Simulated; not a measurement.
## Run report: MgSiH4O, single-point calculation

- system: MgSiH4O
- method: RKS B3LYP-D4/def2-TZVPP

The geometry comes from this level: PBE0-D4/def2-TZVP.

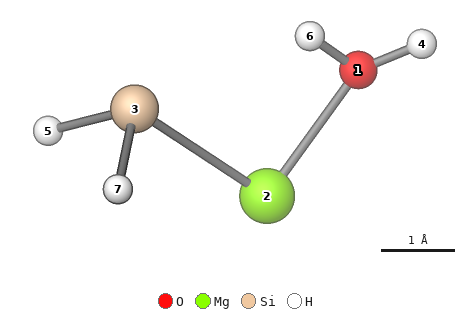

Figure 1. The structure as given in the input (ball-and-stick view, seen at a tilt; atoms are numbered from 1 in the order of the input). Sticks mark near contacts. Bond lengths as drawn: H–O 0.96 to 0.98 Å, H–Si 1.52 Å, Mg–O 2.15 Å and Mg–Si 2.58 Å.

Summary:

```tsv
quantity	value
outcome	converged
total energy	−15435.7607 eV
mean-field energy	−15435.5741 eV
dispersion energy	−0.1866 eV
SCF solution under orbital rotations	stable
hardware	2 threads of Arm Neoverse V1, 23 GiB of memory available, shared host
wall time	2.1 s (CPU time 4 s)
peak memory	0.3 GiB
```

The input:
```yaml
crystal:
  periodic: [false, false, false]
  atoms:
    - {symbol: O, position_ang: [-1.554840, -2.075435, -0.087906]}
    - {symbol: Mg, position_ang: [-0.600014, -0.820074, -1.543610]}
    - {symbol: Si, position_ang: [0.401420, 0.613676, 0.351935]}
    - {symbol: H, position_ang: [-2.354004, -2.528239, 0.197740]}
    - {symbol: H, position_ang: [1.835472, 0.668554, -0.140480]}
    - {symbol: H, position_ang: [-1.208021, -1.528997, 0.649203]}
    - {symbol: H, position_ang: [-0.042577, 1.965372, -0.179593]}
basis:
  gaussian: {orbitals: def2-TZVPP}
hamiltonian: {xc: {name: B3LYP}, dispersion: d4}
```

Launched with:
```bash
dft run in.yaml --threads 2 --pin off --events-out ev --progress --plain --max-ram 4352MiB
```

What the program printed:
```
Functional definition: B3LYP
  name "B3LYP"
  cite "Stephens, Devlin, Chabalowski & Frisch, J. Phys. Chem. 98, 11623 (1994) doi:10.1021/j100096a001"
  cite "Becke, Phys. Rev. A 38, 3098 (1988) doi:10.1103/PhysRevA.38.3098"
  cite "Lee, Yang & Parr, Phys. Rev. B 37, 785 (1988) doi:10.1103/PhysRevB.37.785"
  cite "Vosko, Wilk & Nusair, Can. J. Phys. 58, 1200 (1980) doi:10.1139/p80-159"
  parameter a0 = 0.2
  parameter ax = 0.72
  parameter ac = 0.81
  exchange = (1 - a0 - ax)*slater_x + ax*b88_x + a0*exact_x
  correlation = (1 - ac)*vwn_rpa_c + ac*lyp_c
966 factors; their error is unknown
mean field evaluation 1: about -15427.8810 eV, gradient 5.6e1 eV
mean field evaluation 2: about -15412.8151 eV, gradient 9.1e1 eV
mean field evaluation 4: about -15434.9153 eV, gradient 1.1e1 eV
mean field evaluation 8: about -15435.5446 eV, gradient 1.4e-1 eV
mean field evaluation 16: about -15435.5738 eV, gradient 3.5e-5 eV
mean field -15435.57383064 eV, -567.2468756681 hartree, gradient 3.5e-5 eV, S^2 0.000000; 0 other end points of the search recorded, 0 dependent functions left out
reference -15435.57408892 eV, -567.2468851601 hartree; 19, 19 occupied and 142, 142 virtual orbitals, 966 factors
Total energy: -15435.76068875 eV, -567.2537425772 hartree
```
